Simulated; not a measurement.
**Geometry relaxation, with input and output: C$_{2}$H$_{4}$BS (charge +1)**

- system: C$_{2}$H$_{4}$BS, charge +1
- method: RKS PBE0-D4/def2-TZVP

Figures and captions count atoms from 1; the log counts them from 0 in places.

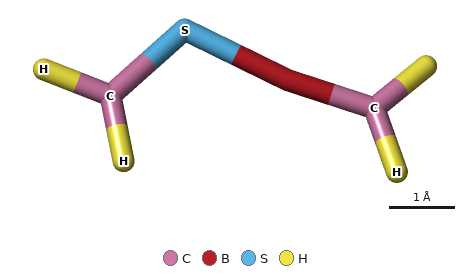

**Figure 1.** The input geometry (stick view, seen at a tilt). Bond lengths as drawn: B–C 1.40 Å, B–S 1.78 Å, C–H 1.10 to 1.11 Å and C–S 1.65 Å.

Input file
```yaml
crystal:
  periodic: [false, false, false]
  atoms:
    - {symbol: C, position_ang: [1.099442, 0.340870, -2.413891]}
    - {symbol: B, position_ang: [0.258571, 0.239040, -1.298071]}
    - {symbol: S, position_ang: [-1.014174, 0.153776, -0.054196]}
    - {symbol: C, position_ang: [-0.323898, -0.089431, 1.425440]}
    - {symbol: H, position_ang: [2.203594, 0.275441, -2.379248]}
    - {symbol: H, position_ang: [0.677309, 0.497678, -3.427783]}
    - {symbol: H, position_ang: [0.759403, -0.192715, 1.603892]}
    - {symbol: H, position_ang: [-1.033904, -0.140727, 2.269491]}
basis:
  gaussian: {orbitals: def2-TZVP}
total_charge: 1
hamiltonian: {xc: pbe0, dispersion: d4}
relax: {f_tol: 0.005, max_steps: 200}
```

Hardware: 2 threads of Arm Neoverse V1, 23 GiB of memory available, shared host.

Launch command:
```bash
dft run in.yaml --threads 2 --pin off --events-out ev --progress --plain --max-ram 4352MiB
```

What the program printed
```
Functional definition: PBE0
  name "PBE0"
  cite "Adamo & Barone, J. Chem. Phys. 110, 6158 (1999) doi:10.1063/1.478522"
  cite "Perdew, Burke & Ernzerhof, Phys. Rev. Lett. 77, 3865 (1996) doi:10.1103/PhysRevLett.77.3865"
  parent pbe
  parameter a = 0.25
  parameter kappa = 0.804
  parameter beta = 0.06672455060314922
  exchange = (1 - a)*pbe_x(kappa = kappa, mu = beta*pi^2/3) + a*exact_x
  correlation = pbe_c(beta = beta)
976 factors; their error is unknown
mean field evaluation 1: about -13621.0957 eV, gradient 7.4e1 eV
mean field evaluation 2: about -13599.2595 eV, gradient 1.0e2 eV
mean field evaluation 4: about -13631.7878 eV, gradient 2.9e1 eV
mean field evaluation 8: about -13634.3162 eV, gradient 1.3e-1 eV
mean field evaluation 16: about -13634.3272 eV, gradient 3.5e-4 eV
mean field -13634.32722128 eV, -501.0522837030 hartree, gradient 2.6e-5 eV, S^2 0.000000; 0 other end points of the search recorded, 0 dependent functions left out
the calculation of the forces begins
reference -13634.32725120 eV, -501.0522848028 hartree; 18, 18 occupied and 136, 136 virtual orbitals, 976 factors
relax step   1: F+E_penalty+E_count = -13634.43938202 eV  Δ(F+E_penalty+E_count) = +0.000e0 eV  max|allowed force component| = 8.659e-1 eV/Å  Δτ_max = 0.0000 Å  (31 SCF iters, accepted)
these checks for a lower state are left out or cut short: starts, cluster_reference, orbital_swaps, neighbouring_geometries, increment
976 factors; their error is unknown
mean field -13634.36725220 eV, -501.0537548123 hartree, gradient 2.2e-5 eV, S^2 0.000000; 0 other end points of the search recorded, 0 dependent functions left out
the calculation of the forces begins
reference -13634.36728207 eV, -501.0537559099 hartree; 18, 18 occupied and 136, 136 virtual orbitals, 976 factors
relax step   2: F+E_penalty+E_count = -13634.48022887 eV  Δ(F+E_penalty+E_count) = -4.085e-2 eV  max|allowed force component| = 4.722e-1 eV/Å  Δτ_max = 0.0474 Å  (34 SCF iters, accepted)
these checks for a lower state are left out or cut short: starts, cluster_reference, orbital_swaps, neighbouring_geometries, increment
976 factors; their error is unknown
mean field evaluation 32: about -13634.3420 eV, gradient 1.3e-5 eV
mean field -13634.34201586 eV, -501.0528273940 hartree, gradient 1.3e-5 eV, S^2 0.000000; 0 other end points of the search recorded, 0 dependent functions left out
the calculation of the forces begins
reference -13634.34204567 eV, -501.0528284895 hartree; 18, 18 occupied and 136, 136 virtual orbitals, 976 factors
relax step   3: F+E_penalty+E_count = -13634.45581219 eV  Δ(F+E_penalty+E_count) = +2.442e-2 eV  max|allowed force component| = 6.846e-1 eV/Å  Δτ_max = 0.1011 Å  (36 SCF iters, rejected (line search))
these checks for a lower state are left out or cut short: starts, cluster_reference, orbital_swaps, neighbouring_geometries, increment
976 factors; their error is unknown
mean field -13634.38012770 eV, -501.0542279783 hartree, gradient 1.5e-5 eV, S^2 0.000000; 0 other end points of the search recorded, 0 dependent functions left out
the calculation of the forces begins
reference -13634.38015753 eV, -501.0542290746 hartree; 18, 18 occupied and 136, 136 virtual orbitals, 976 factors
relax step   4: F+E_penalty+E_count = -13634.49345997 eV  Δ(F+E_penalty+E_count) = -1.323e-2 eV  max|allowed force component| = 3.031e-1 eV/Å  Δτ_max = 0.0505 Å  (35 SCF iters, accepted)
these checks for a lower state are left out or cut short: starts, cluster_reference, orbital_swaps, neighbouring_geometries, increment
976 factors; their error is unknown
mean field -13634.38232558 eV, -501.0543087489 hartree, gradient 1.5e-5 eV, S^2 0.000000; 0 other end points of the search recorded, 0 dependent functions left out
the calculation of the forces begins
reference -13634.38235540 eV, -501.0543098446 hartree; 18, 18 occupied and 136, 136 virtual orbitals, 976 factors
relax step   5: F+E_penalty+E_count = -13634.49557362 eV  Δ(F+E_penalty+E_count) = -2.114e-3 eV  max|allowed force component| = 6.307e-2 eV/Å  Δτ_max = 0.0131 Å  (35 SCF iters, accepted)
these checks for a lower state are left out or cut short: starts, cluster_reference, orbital_swaps, neighbouring_geometries, increment
976 factors; their error is unknown
mean field -13634.38263794 eV, -501.0543202278 hartree, gradient 1.5e-5 eV, S^2 0.000000; 0 other end points of the search recorded, 0 dependent functions left out
the calculation of the forces begins
reference -13634.38266774 eV, -501.0543213229 hartree; 18, 18 occupied and 136, 136 virtual orbitals, 976 factors
relax step   6: F+E_penalty+E_count = -13634.49606163 eV  Δ(F+E_penalty+E_count) = -4.880e-4 eV  max|allowed force component| = 1.617e-2 eV/Å  Δτ_max = 0.0162 Å  (35 SCF iters, accepted)
these checks for a lower state are left out or cut short: starts, cluster_reference, orbital_swaps, neighbouring_geometries, increment
976 factors; their error is unknown
mean field -13634.38266220 eV, -501.0543211192 hartree, gradient 1.5e-5 eV, S^2 0.000000; 0 other end points of the search recorded, 0 dependent functions left out
the calculation of the forces begins
reference -13634.38269200 eV, -501.0543222144 hartree; 18, 18 occupied and 136, 136 virtual orbitals, 976 factors
relax step   7: F+E_penalty+E_count = -13634.49612146 eV  Δ(F+E_penalty+E_count) = -5.984e-5 eV  max|allowed force component| = 1.176e-2 eV/Å  Δτ_max = 0.0062 Å  (35 SCF iters, accepted)
these checks for a lower state are left out or cut short: starts, cluster_reference, orbital_swaps, neighbouring_geometries, increment
976 factors; their error is unknown
mean field evaluation 64: about -13634.3825 eV, gradient 3.4e-1 eV
mean field -13634.38266759 eV, -501.0543213174 hartree, gradient 1.5e-5 eV, S^2 0.000000; 0 other end points of the search recorded, 0 dependent functions left out
the calculation of the forces begins
reference -13634.38269739 eV, -501.0543224127 hartree; 18, 18 occupied and 136, 136 virtual orbitals, 976 factors
relax step   8: F+E_penalty+E_count = -13634.49613102 eV  Δ(F+E_penalty+E_count) = -9.557e-6 eV  max|allowed force component| = 2.322e-3 eV/Å  Δτ_max = 0.0015 Å  (35 SCF iters, accepted)
```

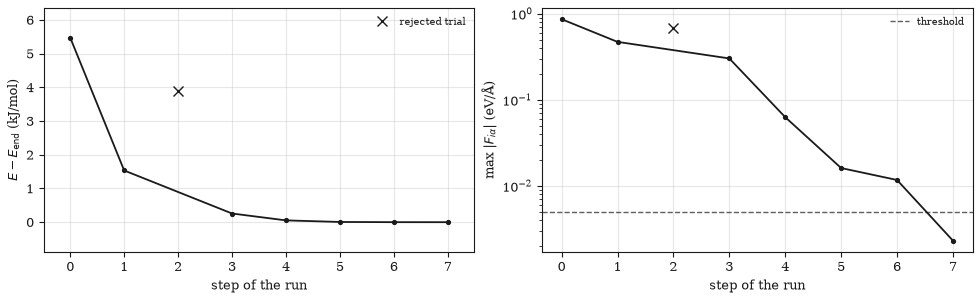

**Figure 2.** Progress of the relaxation, step by step (the first geometry is step 0 here and step 1 in the log).

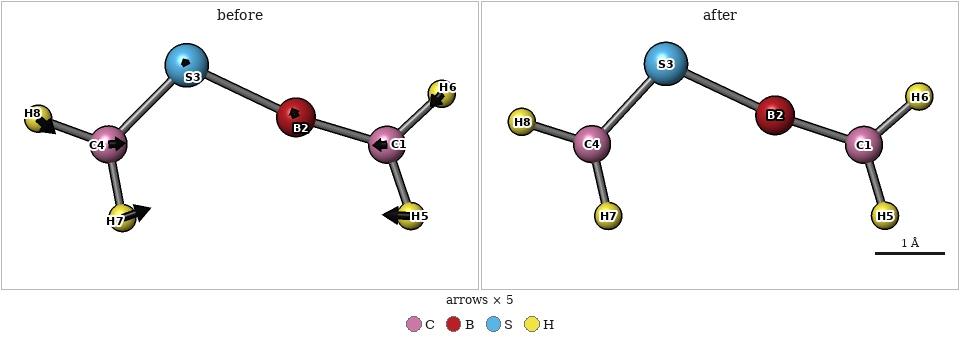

**Figure 3.** Before (left) and after (right) the relaxation, at one scale (ball-and-stick view, seen on its broad side). The black arrows give the displacements, magnified 5 times. Over 7 geometry steps the energy falls by 5.48 kJ/mol. Largest force component: 0.87 eV/Å at the start, 0.0023 eV/Å at the end. The line search rejected the trial step at point 2 (counted from 0) and went back. The largest move after the best rigid fit is that of H7, 0.091 Å. By element the largest moves are H 0.091 Å, C 0.051 Å, B 0.032 Å, S 0.023 Å. Distances before and after: S3–C4 1.651 → 1.619 Å, C1–B2 1.401 → 1.380 Å, C4–H7 1.103 → 1.084 Å, C1–H5 1.107 → 1.088 Å. (Atoms are counted from 1 in the order of the input.)

```
976 factors; their error is unknown
mean field -13634.38266759 eV, -501.0543213174 hartree, gradient 1.5e-5 eV, S^2 0.000000; 1 other end points of the search recorded, 0 dependent functions left out
the calculation of the forces begins
reference -13634.38269739 eV, -501.0543224127 hartree; 18, 18 occupied and 136, 136 virtual orbitals, 976 factors
Total energy: -13634.49616083 eV, -501.0584921169 hartree
Atom 0 at     1.085822     0.334432    -2.371825 Å, force    -0.000952     0.000030    -0.000721 eV/Å
Atom 1 at     0.227424     0.244108    -1.295331 Å, force     0.000605     0.000264    -0.000752 eV/Å
Atom 2 at    -1.036632     0.157821    -0.050106 Å, force    -0.000772     0.000215    -0.001269 eV/Å
Atom 3 at    -0.309246    -0.081111     1.376803 Å, force    -0.000864     0.000047     0.002322 eV/Å
Atom 4 at     2.168865     0.256756    -2.302231 Å, force    -0.000223    -0.000094     0.000451 eV/Å
Atom 5 at     0.702197     0.493959    -3.380305 Å, force     0.000711    -0.000105     0.000227 eV/Å
Atom 6 at     0.761807    -0.169089     1.516311 Å, force    -0.000722    -0.000042     0.000724 eV/Å
Atom 7 at    -0.973893    -0.152943     2.232318 Å, force     0.002217    -0.000316    -0.000982 eV/Å
Dipole moment:     0.153543    -0.048554     0.287510 e Å
```

Trajectory as extended XYZ (Å, eV, eV/Å), 8 frames, from step=1 to step=8
```
8
Properties=species:S:1:pos:R:3:forces:R:3 step=1 energy=-13634.43938
C     1.0994    0.3409   -2.4139   -0.1472  -0.0204   0.1789
B     0.2586    0.2390   -1.2981    0.4548   0.0350  -0.5442
S    -1.0142    0.1538   -0.0542    0.5077  -0.1300   0.8659
C    -0.3239   -0.0894    1.4254   -0.1465   0.0805  -0.4394
H     2.2036    0.2754   -2.3792   -0.6268   0.0361   0.0147
H     0.6773    0.4977   -3.4278    0.2092  -0.0876   0.5701
H     0.7594   -0.1927    1.6039   -0.6337   0.0704  -0.1406
H    -1.0339   -0.1407    2.2695    0.3825   0.0160  -0.5054
8
Properties=species:S:1:pos:R:3:forces:R:3 step=2 energy=-13634.48023
C     1.0913    0.3084   -2.3930    0.0113   0.2638   0.1207
B     0.2539    0.2357   -1.2908    0.1008   0.0204  -0.1911
S    -1.0191    0.1865   -0.0515    0.2824  -0.1590   0.4722
C    -0.3144   -0.0751    1.4009   -0.2055  -0.0393  -0.3852
H     2.1840    0.2946   -2.3422   -0.2075  -0.1114  -0.0194
H     0.6808    0.4856   -3.3935    0.0538  -0.1078   0.1491
H     0.7570   -0.1878    1.5568   -0.1753   0.0306  -0.0256
H    -1.0072   -0.1641    2.2389    0.1400   0.1029  -0.1207
8
Properties=species:S:1:pos:R:3:forces:R:3 step=3 energy=-13634.45581 accepted=F
C     1.0869    0.4018   -2.3548    0.4816  -0.6846  -0.3463
B     0.2478    0.2803   -1.2768   -0.2907   0.1788   0.2058
S    -1.0312    0.1756   -0.0519    0.0153  -0.0116  -0.0108
C    -0.3064   -0.0798    1.3721   -0.2147   0.0034  -0.2130
H     2.1656    0.2155   -2.3125   -0.1866   0.2824   0.0131
H     0.6833    0.4362   -3.3681   -0.0004   0.2487   0.0090
H     0.7575   -0.1467    1.5099    0.3061  -0.0236   0.0817
H    -0.9773   -0.1990    2.2077   -0.1105   0.0064   0.2605
8
Properties=species:S:1:pos:R:3:forces:R:3 step=4 energy=-13634.49346
C     1.0880    0.3397   -2.3768   -0.0648  -0.0413   0.0194
B     0.2310    0.2427   -1.2989    0.0810  -0.0118   0.0241
S    -1.0251    0.1495   -0.0462   -0.2302   0.0704  -0.3031
C    -0.3140   -0.0833    1.3793    0.2210  -0.0280   0.2952
H     2.1702    0.2542   -2.3153    0.0248   0.0151   0.0185
H     0.6997    0.4982   -3.3829   -0.0084   0.0158  -0.0256
H     0.7551   -0.1704    1.5316    0.0217  -0.0016  -0.0157
H    -0.9785   -0.1467    2.2349   -0.0451  -0.0186  -0.0127
8
Properties=species:S:1:pos:R:3:forces:R:3 step=5 energy=-13634.49557
C     1.0889    0.3348   -2.3804   -0.0146   0.0021   0.0264
B     0.2386    0.2429   -1.2955    0.0629   0.0071  -0.0229
S    -1.0240    0.1611   -0.0484   -0.0497  -0.0012  -0.0313
C    -0.3137   -0.0817    1.3853    0.0631  -0.0181   0.0434
H     2.1744    0.2639   -2.3230   -0.0491  -0.0021   0.0056
H     0.6932    0.4909   -3.3857    0.0099  -0.0047   0.0258
H     0.7559   -0.1748    1.5381   -0.0274   0.0038  -0.0146
H    -0.9869   -0.1532    2.2352    0.0050   0.0130  -0.0324
8
Properties=species:S:1:pos:R:3:forces:R:3 step=6 energy=-13634.49606
C     1.0874    0.3346   -2.3740   -0.0012  -0.0021   0.0162
B     0.2339    0.2430   -1.2935   -0.0161   0.0021  -0.0057
S    -1.0335    0.1576   -0.0510    0.0110   0.0003  -0.0037
C    -0.3111   -0.0812    1.3783    0.0061  -0.0028   0.0146
H     2.1707    0.2580   -2.3096    0.0002   0.0006  -0.0058
H     0.6969    0.4943   -3.3799    0.0050  -0.0003  -0.0016
H     0.7591   -0.1703    1.5228    0.0057   0.0014  -0.0095
H    -0.9771   -0.1522    2.2327   -0.0107   0.0008  -0.0044
8
Properties=species:S:1:pos:R:3:forces:R:3 step=7 energy=-13634.49612
C     1.0860    0.3345   -2.3719    0.0028   0.0011  -0.0102
B     0.2281    0.2440   -1.2951    0.0042   0.0005  -0.0021
S    -1.0361    0.1581   -0.0505   -0.0056  -0.0015   0.0118
C    -0.3098   -0.0811    1.3770    0.0051   0.0003  -0.0031
H     2.1692    0.2573   -2.3036   -0.0023  -0.0003   0.0026
H     0.7017    0.4936   -3.3804    0.0007  -0.0008   0.0053
H     0.7610   -0.1696    1.5175    0.0033   0.0003  -0.0036
H    -0.9738   -0.1528    2.2328   -0.0083   0.0005  -0.0006
8
Properties=species:S:1:pos:R:3:forces:R:3 step=8 energy=-13634.49613
C     1.0858    0.3344   -2.3718   -0.0010   0.0000  -0.0007
B     0.2274    0.2441   -1.2953    0.0006   0.0003  -0.0008
S    -1.0366    0.1578   -0.0501   -0.0008   0.0002  -0.0013
C    -0.3092   -0.0811    1.3768   -0.0009   0.0000   0.0023
H     2.1689    0.2568   -2.3022   -0.0002  -0.0001   0.0005
H     0.7022    0.4940   -3.3803    0.0007  -0.0001   0.0002
H     0.7618   -0.1691    1.5163   -0.0007   0.0000   0.0007
H    -0.9739   -0.1529    2.2323    0.0022  -0.0003  -0.0010
```

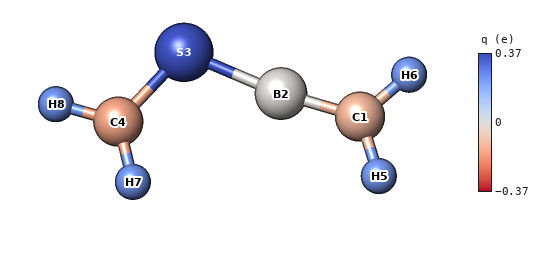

**Figure 4.** Mulliken charges, as the colour of each atom (ball-and-stick view, seen at a tilt; atoms are numbered from 1 in the order of the input). By element: C −0.16 to −0.12, B −0.01, S +0.35 and H +0.23 to +0.24 e.

Key numbers

```json
{"quantity": "outcome", "value": "converged"}
{"quantity": "total energy", "value": "−13634.4962 eV"}
{"quantity": "mean-field energy", "value": "−13634.3827 eV"}
{"quantity": "dispersion energy", "value": "−0.1135 eV"}
{"quantity": "SCF solution under orbital rotations", "value": "stable"}
{"quantity": "largest force (length of the vector) at the end", "value": "0.002 eV/Å"}
{"quantity": "wall time", "value": "27 s (CPU time 51 s)"}
{"quantity": "peak memory", "value": "0.29 GiB"}
```
